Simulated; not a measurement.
# Infrared spectrum of CdS from first principles

Hawleyite (CdS), cubic, space group F4̄3m (No. 216), a = 5.928 Å. Zone-centre modes computed with PBE by linear response (a plane-wave cutoff of 1388 eV and 8 × 8 × 8 k-points), at the computed lattice constants. Each line is drawn with a width of 12 cm⁻¹, chosen for the plot; the lines are those of transverse modes, and the longitudinal ones of polar modes lie higher.

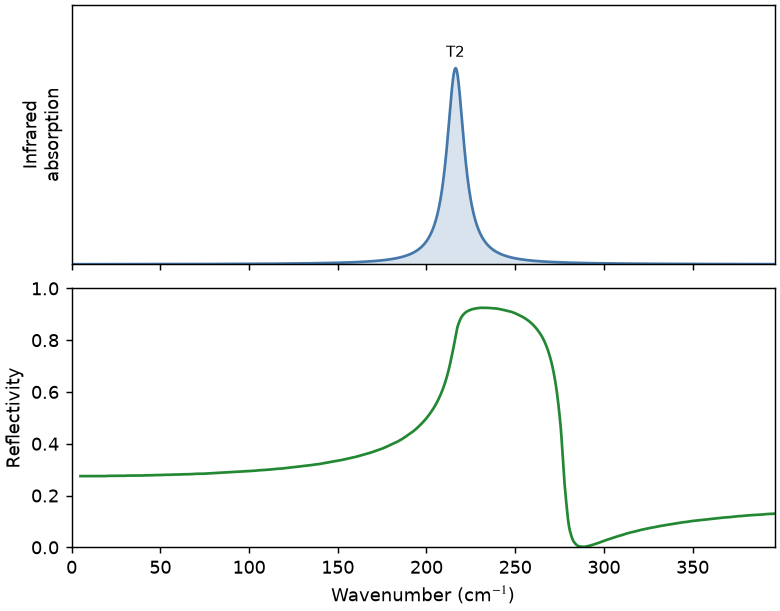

With two atoms in the primitive cell there are 3 optical modes. The two transverse ones lie at 216.4 cm⁻¹; the longitudinal one is lifted by its electric field. The vibrations raise the dielectric constant from 6.24 (electrons alone) to 10.27. By the Lyddane–Sachs–Teller relation the longitudinal partner of the single infrared mode then lies at 278 cm⁻¹. More than 80 % of the light is reflected from about 215 to 265 cm⁻¹: the reststrahlen band. The reflectivity treats each mode as an oscillator whose damping is assumed to be 2 % of its frequency.

Cost of the run (DFPT phonons, PBE, CdS, 2 atoms, k-mesh 8×8×8, cutoff 1387.8 eV): 81 s of wall time on 4 threads of Arm Neoverse V2, shared host.
